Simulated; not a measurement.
# Single-point calculation, with input and output: CH5AlN2

- system: CH5AlN2
- method: RKS PBE0-D4/def2-SVP

The geometry comes from this level: PBE0-D4/def2-TZVP.

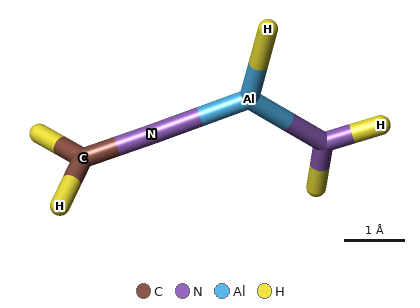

The structure as given in the input (stick view, seen at a tilt). Sticks mark near contacts.

Input file:
```yaml
crystal:
  periodic: [false, false, false]
  atoms:
    - {symbol: C, position_ang: [-0.060988, 2.007392, -0.790875]}
    - {symbol: N, position_ang: [0.228357, 0.891185, -0.330708]}
    - {symbol: Al, position_ang: [0.677888, -0.670063, 0.323902]}
    - {symbol: N, position_ang: [-0.582347, -1.861172, 0.659227]}
    - {symbol: H, position_ang: [-0.287068, 2.876243, -0.150080]}
    - {symbol: H, position_ang: [-0.113189, 2.210562, -1.873750]}
    - {symbol: H, position_ang: [2.194999, -0.989969, 0.602579]}
    - {symbol: H, position_ang: [-1.569037, -1.733394, 0.508512]}
    - {symbol: H, position_ang: [-0.400114, -2.777184, 1.034193]}
basis:
  gaussian: {orbitals: def2-SVP}
hamiltonian: {xc: pbe0, dispersion: d4}
output: {orbitals: {seedname: orbitals}}
```

Machine: 2 threads of Arm Neoverse V1, 23 GiB of memory available, shared host.

Launch command:
```bash
dft run in.yaml --threads 2 --pin off --events-out ev --progress --plain --max-ram 4352MiB
```

What the program printed:
```
Functional definition: PBE0
  name "PBE0"
  cite "Adamo & Barone, J. Chem. Phys. 110, 6158 (1999) doi:10.1063/1.478522"
  cite "Perdew, Burke & Ernzerhof, Phys. Rev. Lett. 77, 3865 (1996) doi:10.1103/PhysRevLett.77.3865"
  parent pbe
  parameter a = 0.25
  parameter kappa = 0.804
  parameter beta = 0.06672455060314922
  exchange = (1 - a)*pbe_x(kappa = kappa, mu = beta*pi^2/3) + a*exact_x
  correlation = pbe_c(beta = beta)
1018 factors; their error is unknown
mean field evaluation 1: about -10672.9098 eV, gradient 6.9e1 eV
mean field evaluation 2: about -10658.7410 eV, gradient 1.0e2 eV
mean field evaluation 4: about -10682.7396 eV, gradient 7.1e0 eV
mean field evaluation 8: about -10682.9480 eV, gradient 2.0e-1 eV
mean field -10682.94810372 eV, -392.5911016493 hartree, gradient 3.8e-5 eV, S^2 0.000000; 0 other end points of the search recorded, 0 dependent functions left out
reference -10682.94813219 eV, -392.5911026958 hartree; 19, 19 occupied and 66, 66 virtual orbitals, 1018 factors
Total energy: -10683.06901470 eV, -392.5955450460 hartree
```

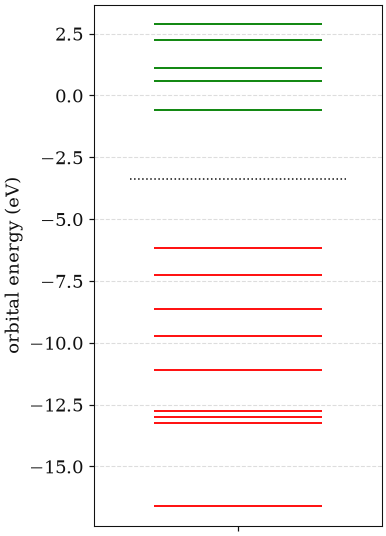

Orbital energies near the frontier; the dotted line parts filled from empty levels, and levels within 0.02 eV of each other stand side by side. Highest filled −6.18 eV, lowest empty −0.58 eV, 5.60 eV apart.

Results in brief:

| quantity | value |
| --- | --- |
| outcome | converged |
| total energy | −10683.0690 eV |
| mean-field energy | −10682.9481 eV |
| dispersion energy | −0.1209 eV |
| SCF solution under orbital rotations | stable |
| HOMO | −6.18 eV |
| LUMO | −0.58 eV |
| wall time | 1.1 s (CPU time 1.9 s) |
| peak memory | 0.15 GiB |
